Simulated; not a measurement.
V2N3: single-point calculation

System: V2N3 (P-3m1, 5 atoms in the cell).
Method: DFT r2SCAN, scalar-relativistic, plane waves, PAW, spin-polarised.

The structure derives from a Materials Project entry. Figures and captions count atoms from 1; the log counts them from 0 in places.

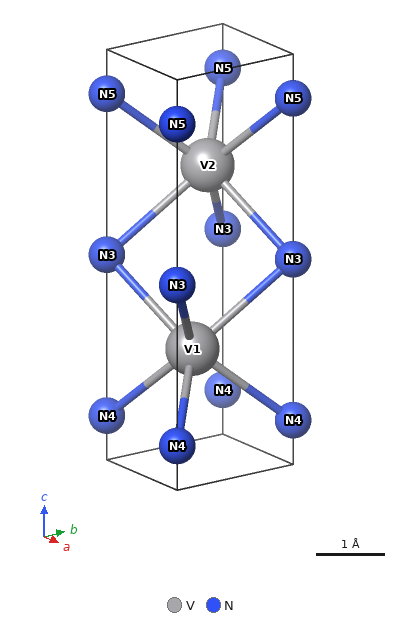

The structure (ball-and-stick view of the cell of the calculation, seen slightly off an axis; atoms are numbered from 1 in the order of the input).

### Input
```yaml
crystal:
  lattice:
    - [2.8061402315, 0.0, 0.0]
    - [-1.4030701158, 2.430188727, 0.0]
    - [0.0, 0.0, 6.2179631061]
  atoms:
    - { symbol: V, position: [0.6666666667, 0.3333333333, 0.2990993926], spin: 0.42 }
    - { symbol: V, position: [0.3333333333, 0.6666666667, 0.7009006074], spin: 0.42 }
    - { symbol: "N", position: [0.0, 0.0, 0.5] }
    - { symbol: "N", position: [0.0, 0.0, 0.1078822975] }
    - { symbol: "N", position: [0.0, 0.0, 0.8921177025] }
basis:
  ecutwfc: 500
kpoints:
  mp_grid: { grid: [18, 18, 8] }
hamiltonian:
  xc: r2scan
scf:
  occupations: { method: gaussian, width: 0.15 }
output:
  forces: true
  stress: true
  eigenvalues: true
  populations: true
  write_density: true
  write_potential: true
  elf: true
  volumetric_format: npy
magnetization:
  spin_polarized: true
```

Hardware: 1 thread of Intel Xeon (Sapphire Rapids), 192 GiB of memory available, shared host.

Launch command:
```bash
dft run input.yaml --threads 1 --pin off --max-ram 2560MiB --backend cpu --events-out ev --progress --plain --runs-dir out
```

### What the program printed
```
Engine: dft, x86_64-unknown-linux-gnu
Pseudopotentials: kind: paw
Pseudopotential: V, paw, valence charge 13, recommended cutoff 500 eV (meta_gga), V.paw
Pseudopotential: N, paw, valence charge 5, recommended cutoff 500 eV (meta_gga), N.paw
Functional definition: r2SCAN
  parameter k0 = 0.174
  parameter k1 = 0.065
  parameter a1 = 4.9479
  exchange = r2scan_x(k0 = k0, k1 = k1, a1 = a1)
  correlation = r2scan_c
Crystal: 5 atoms, lattice volume = 42.403 Å³
Basis set: ecut = 500 eV, 1103 PW (Γ), exchange–correlation on 96×96×192 points (64 copies of the dense FFT grid, shifted against one another)
Bands: 26, of which v1, the nominal top of the filled ones, is band 21 counted from 1 (20 counted from 0)
Symmetry: 12 space group operations
Space group: P-3m1 (ITA 164), of the structure as read, at distance tolerance 3.5e-5 Å
Magnetic group: BNS 164.85 (UNI 1315), of the structure as read, at distance tolerance 3.5e-5 Å
k-points: 266 of 2592
Non-local potential: V, projectors of the file, l = 0: 3, l = 1: 2, l = 2: 3, l = 3: 1
Non-local potential: N, projectors of the file, l = 0: 2, l = 1: 2, l = 2: 1
PAW form: soft (Blöchl's): semilocal exchange-correlation on the pseudo side does not see the compensation charge
PAW frozen core: V, regenerated for the run's functional (the file was generated under x = pbe(κ = 0.804, μ = 0.2195149727645171), c = pbe(β = 0.06672455060314922))
PAW frozen core: N, regenerated for the run's functional (the file was generated under x = pbe(κ = 0.804, μ = 0.2195149727645171), c = pbe(β = 0.06672455060314922))
PAW one-centre angular grid: V, 590 points (default); XC on 160 Gauss nodes
PAW one-centre angular grid: N, 302 points (default); XC on 160 Gauss nodes
Initial density: superposition of atomic densities (chi_scale 0.1, normalization cell, long waves kept (reshape's long-wave potential 0.46 eV rms))
Starting moments: Σ|m| = 0.84 μB on 2 of 5 sites
Initial wavefunctions: pseudopotential atomic-orbital guess
Functional: x = r2scan, c = r2scan; τ floored in thin density (d = 2e-4 eV/Å³)
SCF iter   1: F=—  HF=-6993.586656 eV  |F-HF|=—  |Δ(HF+E_count)|=         —  Δρ=5.87e-2 (↑5.87e-2 ↓5.85e-2)  dr2=1.63e1  dr2_τ=1.89e-1  dr2_m=1.57e-2  M=0.614 μB ∫|m|=0.713 μB  β_m=1.00  ethr=3.10e-3  ⟨swp⟩=5.4  Hψ=54383  notcnv=0
Mixer restart at iter 1: flushing history
preconditioner: auto → Kerker (q_TF=auto, 2.713 Å⁻¹)  [metal: Δε(μ)=0.005 eV  Ē_g=10.449 eV  σ=0.150 eV  W_gap=0.02  n_scr=10 (ndim 8)  ℏωp=28.5 eV  f_vac=0.000  D(μ)=2.42/eV (n_scr^D=24)]
spin=Collinear: Kerker preconditioning applied to the charge; magnetization (m = ρ↑ − ρ↓) channel mixes plain (no charge-response kernel on spin).
SCF iter   2: F=—  HF=-6993.469194 eV  |F-HF|=—  |Δ(HF+E_count)|=   1.17e-1  Δρ=3.87e-2 (↑3.87e-2 ↓3.80e-2)  dr2=8.57e0  dr2_τ=1.33e-2  dr2_m=3.12e-3  M=0.692 μB ∫|m|=0.786 μB  β_m=0.30  ethr=3.10e-3  ⟨swp⟩=2.0  Hψ=26671  notcnv=0  defer=458  κ⁻¹=1.0e0(r=1)
SCF iter   3: F=—  HF=-6993.309294 eV  |F-HF|=—  |Δ(HF+E_count)|=   1.60e-1  Δρ=2.59e-2 (↑2.59e-2 ↓2.26e-2)  dr2=1.65e0  dr2_τ=5.50e-3  dr2_m=3.20e-2  M=0.796 μB ∫|m|=0.900 μB  β_m=0.30  ethr=3.10e-3  ⟨swp⟩=2.4  Hψ=25473  notcnv=0  defer=457  κ⁻¹=3.6e-2(r=2)
SCF iter   4: F=—  HF=-6993.241690 eV  |F-HF|=—  |Δ(HF+E_count)|=   6.76e-2  Δρ=1.84e-2 (↑1.84e-2 ↓1.71e-2)  dr2=7.85e-1  dr2_τ=4.19e-3  dr2_m=2.06e-2  M=0.830 μB ∫|m|=0.939 μB  β_m=1.00  ethr=3.10e-3  ⟨swp⟩=2.0  Hψ=19586  notcnv=0  defer=441  κ⁻¹=2.1e-2(r=3)
SCF iter   5: F=—  HF=-6992.975802 eV  |F-HF|=—  |Δ(HF+E_count)|=   2.66e-1  Δρ=9.23e-3 (↑8.93e-3 ↓9.23e-3)  dr2=1.22e-1  dr2_τ=1.28e-3  dr2_m=2.13e-4  M=0.890 μB ∫|m|=1.009 μB  β_m=1.00  ethr=1.91e-3  ⟨swp⟩=2.0  Hψ=22253  notcnv=0  defer=441  κ⁻¹=6.7e-4(r=4)
SCF iter   6: F=—  HF=-6993.092336 eV  |F-HF|=—  |Δ(HF+E_count)|=         —  Δρ=5.53e-3 (↑5.17e-3 ↓5.53e-3)  dr2=2.93e-2  dr2_τ=4.03e-4  dr2_m=1.62e-4  M=0.918 μB ∫|m|=1.054 μB  β_m=1.00  ethr=2.99e-4  ⟨swp⟩=2.4  Hψ=25288  notcnv=0  defer=430
Mixer restart at iter 6: flushing history
SCF iter   7: F=—  HF=-6993.116653 eV  |F-HF|=—  |Δ(HF+E_count)|=   2.43e-2  Δρ=4.17e-3 (↑3.99e-3 ↓4.17e-3)  dr2=1.86e-2  dr2_τ=2.13e-4  dr2_m=3.82e-5  M=0.925 μB ∫|m|=1.066 μB  β_m=1.00  ethr=7.15e-5  ⟨swp⟩=1.0  Hψ=14048  notcnv=0  defer=430  κ⁻¹=1.0e0(r=1)
SCF iter   8: F=—  HF=-6993.141661 eV  |F-HF|=—  |Δ(HF+E_count)|=   2.50e-2  Δρ=1.06e-3 (↑1.06e-3 ↓9.61e-4)  dr2=3.19e-3  dr2_τ=2.36e-5  dr2_m=3.92e-5  M=0.935 μB ∫|m|=1.088 μB  β_m=1.00  ethr=4.54e-5  ⟨swp⟩=2.0  Hψ=20510  notcnv=0  defer=430  κ⁻¹=6.8e-3(r=2)
SCF iter   9: F=—  HF=-6993.142167 eV  |F-HF|=—  |Δ(HF+E_count)|=   5.06e-4  Δρ=7.23e-4 (↑7.14e-4 ↓7.23e-4)  dr2=1.91e-3  dr2_τ=1.02e-5  dr2_m=1.53e-6  M=0.930 μB ∫|m|=1.081 μB  β_m=1.00  ethr=7.78e-6  ⟨swp⟩=1.0  Hψ=13870  notcnv=0  defer=430  κ⁻¹=4.6e-3(r=3)
SCF iter  10: F=—  HF=-6993.142417 eV  |F-HF|=—  |Δ(HF+E_count)|=   2.50e-4  Δρ=3.72e-4 (↑3.72e-4 ↓3.52e-4)  dr2=6.98e-4  dr2_τ=3.30e-6  dr2_m=8.32e-7  M=0.927 μB ∫|m|=1.078 μB  β_m=1.00  ethr=4.65e-6  ⟨swp⟩=1.3  Hψ=14202  notcnv=0  defer=430  κ⁻¹=2.3e-3(r=4)
SCF iter  11: F=—  HF=-6993.142348 eV  |F-HF|=—  |Δ(HF+E_count)|=   6.96e-5  Δρ=2.81e-4 (↑2.69e-4 ↓2.81e-4)  dr2=9.36e-5  dr2_τ=1.45e-6  dr2_m=6.99e-7  M=0.928 μB ∫|m|=1.079 μB  β_m=1.00  ethr=1.70e-6  ⟨swp⟩=2.0  Hψ=19637  notcnv=0  defer=430  κ⁻¹=8.2e-4(r=5)
SCF iter  12: F=—  HF=-6993.142342 eV  |F-HF|=—  |Δ(HF+E_count)|=   6.01e-6  Δρ=2.11e-4 (↑2.11e-4 ↓2.11e-4)  dr2=3.52e-5  dr2_τ=8.41e-7  dr2_m=3.05e-8  M=0.929 μB ∫|m|=1.081 μB  β_m=1.00  ethr=2.28e-7  ⟨swp⟩=2.2  Hψ=18539  notcnv=0  defer=430  κ⁻¹=2.9e-4(r=6)
SCF iter  13: F=—  HF=-6993.142402 eV  |F-HF|=—  |Δ(HF+E_count)|=   6.00e-5  Δρ=6.84e-5 (↑6.84e-5 ↓6.46e-5)  dr2=3.52e-6  dr2_τ=8.97e-8  dr2_m=5.63e-8  M=0.928 μB ∫|m|=1.080 μB  β_m=1.00  ethr=8.57e-8  ⟨swp⟩=2.0  Hψ=22678  notcnv=0  defer=430  κ⁻¹=3.8e-5(r=7)
SCF iter  14: F=—  HF=-6993.142408 eV  |F-HF|=—  |Δ(HF+E_count)|=   6.18e-6  Δρ=2.64e-5 (↑2.64e-5 ↓2.55e-5)  dr2=4.61e-7  dr2_τ=1.67e-8  dr2_m=9.68e-9  M=0.928 μB ∫|m|=1.079 μB  β_m=1.00  ethr=8.60e-9  ⟨swp⟩=2.0  Hψ=19963  notcnv=0  defer=430  κ⁻¹=5.1e-6(r=8)
SCF iter  15: F=—  HF=-6993.142408 eV  |F-HF|=—  |Δ(HF+E_count)|=   1.71e-7  Δρ=1.59e-5 (↑1.54e-5 ↓1.59e-5)  dr2=1.71e-7  dr2_τ=5.06e-9  dr2_m=1.60e-9  M=0.928 μB ∫|m|=1.079 μB  β_m=1.00  ethr=1.12e-9  ⟨swp⟩=2.4  Hψ=23001  notcnv=0  defer=430  κ⁻¹=1.8e-6(r=8)
SCF iter  16: F=—  HF=-6993.142408 eV  |F-HF|=—  |Δ(HF+E_count)|=   1.90e-7  Δρ=4.67e-6 (↑4.49e-6 ↓4.67e-6)  dr2=2.47e-8  dr2_τ=4.79e-10  dr2_m=4.30e-10  M=0.928 μB ∫|m|=1.079 μB  β_m=1.00  ethr=4.18e-10  ⟨swp⟩=2.0  Hψ=24793  notcnv=0  defer=430  κ⁻¹=4.3e-6(r=8)
SCF iter  17: F=-6993.142408 eV  HF=-6993.142408 eV  |F-HF|=2.02e-9  |Δ(HF+E_count)|=   5.63e-9  Δρ=4.10e-6 (↑3.34e-6 ↓4.10e-6)  dr2=1.68e-8  dr2_τ=2.48e-10  dr2_m=4.73e-10  M=0.928 μB ∫|m|=1.079 μB  ethr=6.01e-11  ⟨swp⟩=10.1  Hψ=85748  notcnv=0
SCF 1 converged in 17 iterations: F = -6993.142408 eV  dr2 = 1.68e-8
  greatest PAW one-centre occupation: 1.001 electrons in one spin orbital (limit 2), on the V atom at site 1 (counted from 0), in its partial waves of l = 1
```

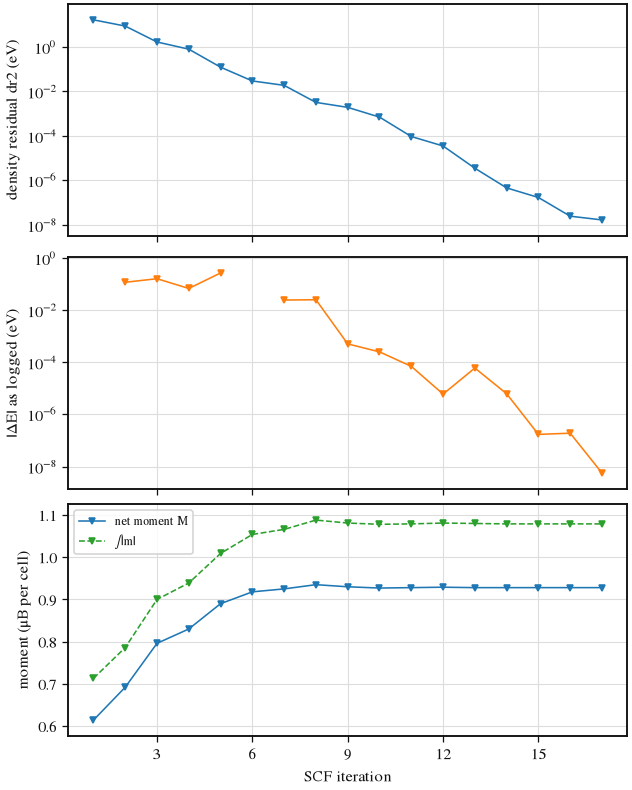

Convergence of the self-consistent field: density residual dr2, size of the energy change and magnetic moment against the SCF iteration. The residual falls at every step. The net moment goes from 0.6 to 0.9 μB per cell.

```
this state was not tested for a lower state beside it, because the mixer in use, unlike msr1, does not test its closes by its own steps (another_mixer; see scf.mixing.algorithm and scf.lower_state_search)
SCF converged after 17 iterations
Magnetization: 0.9281 μB (20.9640 up, 20.0360 down)
Absolute magnetization: 1.0798 μB (∫|ρ↑−ρ↓|, with the PAW one-centre terms)
Spin contamination: 0.0167 ħ² per cell (⟨S²⟩ above its minimum at these occupations)
Per-site moments (μB) at R_I (Å): [(0.3689040825595548, 0.8289590712027963), (0.3689040825595547, 0.8289590712027961), (0.0007669680407005271, 0.8438917025610732), (-0.020706468348896098, 0.5534167201664507), (-0.020706468348896136, 0.5534167201664507)]
Free energy (F): -6993.142408 eV
Harris-Foulkes:  -6993.142408 eV  (|F-HF|=2.02e-9)
Internal energy: -6993.125349 eV  (E = F + TS)
E sigma→0 (E₀):  -6993.133878 eV
Entropy (-TS):   -0.017059 eV (-3.412 meV/atom)
Fermi energy:    15.985947 eV
--- Per-component energies (eV) ---
  E_band       = -280.053901
  E_kinetic    = 1073.862600
  E_local      = -2356.191142  (includes V_loc(G=0)·N_el)
  E_nonlocal   = 40.133552
  E_hartree    = 1006.928613
  E_xc         = -434.636674
  E_vxc        = -625.531623  (∫ρ·V_xc dr)
  E_paw        = -2627.519982  (= ΣΔE_a)
  E_vpaw       = -465.328968  (= ΣTr[D̂ρ^β])
  E_aug_tail   = 0.000429  (compensation charges beyond the density's cutoff)
  E_vtau       = 39.146745  (kinetic-family band-sum trace: ∫τ·v_τ [+ j·A + Jᵃ·Aᵃ] dr)
  E_ewald      = -3695.082490
  E_core_change = -0.620256  (= ΣΔE_core)
  E_smearing   = -0.017059  (= −TS)
  E_closure    = -0.000000  (closes the sum)
  Σ components = -6993.142408   (vs F -6993.142408, Δ=0.00e0)
--- Forces (eV/Å), atoms counted from 1 ---
  atom   1  V     -0.00000000    -0.00000000     0.02118070
  atom   2  V      0.00000000     0.00000000    -0.02118070
  atom   3  N     -0.00000000    -0.00000000     0.00000000
  atom   4  N     -0.00000000    -0.00000000    -0.02297047
  atom   5  N      0.00000000     0.00000000     0.02297047
  max |Σ_I F_I| component: 2.78e-17 eV/Å
--- Stress (GPa, compression-positive) ---
       -0.120008      -0.000000       0.000000
       -0.000000      -0.120008      -0.000000
        0.000000       0.000000       0.057858
  P = ⅓ Tr σ = -0.0607 GPa (-0.607 kbar)
--- Band table (eV; the first three rows and the last of 532) ---
  k-point 0 ↑: bands = ["-51.6755", "-51.6461", "-24.5294", "-24.2845", "-24.1535", "-24.1535", "-24.1404", "-24.1404", "-5.5658", "-1.5149", "2.0821", "8.2320", "10.1687", "11.0306", "11.0306", "12.2443", "12.2443", "13.6346", "13.6346", "15.0207", "16.3829", "16.3829", "16.5554", "18.0123", "18.0123", "19.6163"]
  k-point 1 ↑: bands = ["-51.6754", "-51.6462", "-24.5276", "-24.2865", "-24.1535", "-24.1535", "-24.1404", "-24.1404", "-5.5546", "-1.5773", "2.2161", "7.8293", "10.5916", "11.0515", "11.0515", "12.1475", "12.1475", "13.7677", "13.7677", "14.9300", "16.3652", "16.3652", "16.5557", "17.9049", "17.9049", "19.6048"]
  k-point 2 ↑: bands = ["-51.6753", "-51.6463", "-24.5229", "-24.2913", "-24.1535", "-24.1535", "-24.1404", "-24.1404", "-5.5271", "-1.7188", "2.5555", "7.1052", "11.1122", "11.1122", "11.3810", "11.9412", "11.9412", "14.0691", "14.0691", "14.6672", "16.3012", "16.3012", "16.5567", "17.6707", "17.6707", "19.5777"]
  k-point 265 ↓: bands = ["-51.0023", "-51.0023", "-24.0584", "-23.9834", "-23.9573", "-23.9573", "-23.5859", "-23.5859", "-4.3589", "-0.1597", "3.5343", "7.8191", "8.3396", "8.3396", "9.9404", "9.9404", "11.4316", "13.6040", "13.6040", "16.2721", "16.2721", "18.0421", "18.0421", "18.2493", "19.3459", "19.8691"]
--- Löwdin populations: 5 sites ---
  site symbol       q [e]    m [muB]
     0      V     12.0767     0.5064
     1      V     12.0767     0.5064
     2      N      5.8213    -0.0040
     3      N      5.4092    -0.0437
     4      N      5.4092    -0.0437
  spilling = 0.005049 (of n_electrons = 41.000000)
```

### File populations.tsv
```
# site	symbol	l	j	q_up	q_dn
# orbitals = lowdin
# n_electrons = 41.000000
# spilling = 0.005049
0	V	0_3S	-	0.990616	0.990648
0	V	0_4S	-	0.203428	0.197231
0	V	1_3P	-	2.993186	2.992936
0	V	2_3D	-	2.104326	1.604303
1	V	0_3S	-	0.990616	0.990648
1	V	0_4S	-	0.203428	0.197231
1	V	1_3P	-	2.993186	2.992936
1	V	2_3D	-	2.104326	1.604303
2	N	0_2S	-	0.783976	0.784716
2	N	1_2P	-	2.124690	2.127902
3	N	0_2S	-	0.724643	0.727737
3	N	1_2P	-	1.958110	1.998695
4	N	0_2S	-	0.724643	0.727737
4	N	1_2P	-	1.958110	1.998695
```

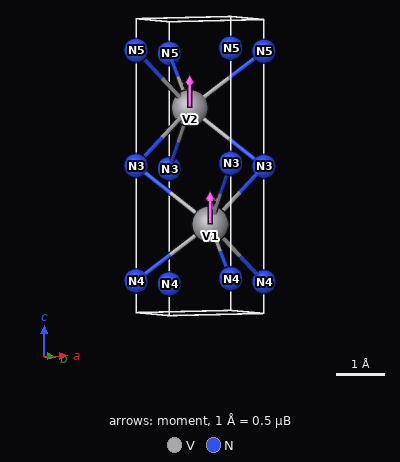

Magnetic moments of the sites as pink arrows (ball-and-stick view of the cell of the calculation, seen at an oblique angle; atoms are numbered from 1 in the order of the input); small moments hardly show. The run is collinear, so the axis drawn is arbitrary. Site moments: V1, V2 (0.37 μB). They are counted near the atoms and needn't add up to the moment of the cell.

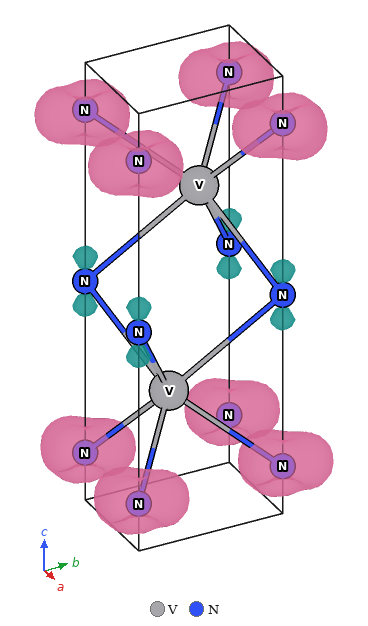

Isosurfaces of the magnetisation density (up minus down) at +0.015 (teal) and −0.015 e/Å³ (pink), seen slightly off an axis. Sticks mark near contacts. The outline is the cell set on symmetry axes. The cell of the calculation (5 atoms) carries 0.9 μB net. Core electrons are frozen (PAW), so the fields are smoothed inside the atomic spheres.

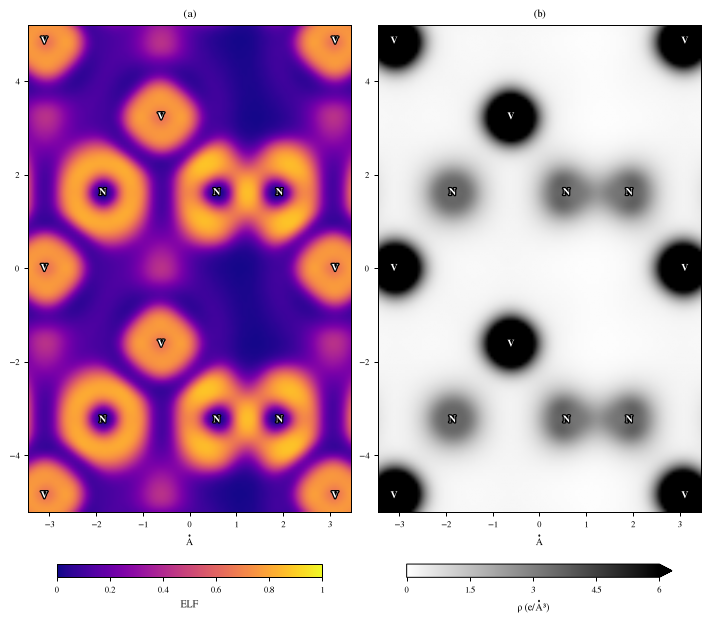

(a) ELF; (b) valence pseudo-density on the (110) plane of the conventional cell. N–N (1.34 Å): ρ is about 2.5 e/Å³ halfway; the ELF peaks at about 0.85 between the atoms, which marks localised, shared-pair bonding. V–N (2.01 Å): the density is about 0.7 e/Å³ at the midpoint; the ELF is about 0.30 at the midpoint (a polar contact without a shared pair, in a metal). Away from the nuclei the density in this plane falls to 0.05 e/Å³ at its lowest. The strong features right at V lie inside the PAW spheres (semicore, d or f shells) and say nothing about bonding.

### Results in brief

- outcome: converged
- space group (tolerance 0.01 Å): P-3m1 (164)
- electrons treated: 41
- free energy: −6993.1424 eV
- Fermi energy: 15.986 eV
- gap on the k-point mesh: none (metallic)
- net moment of the cell: 0.93 μB
- integrated absolute moment: 1.08 μB
- pressure: −0.06 GPa
- largest force (length of the vector): 0.023 eV/Å
- wall time: 89 s
- peak memory: 0.93 GiB

### Remarks

The electronic state found may not be the lowest one. Warnings of the run: the state was not tested for a lower one.
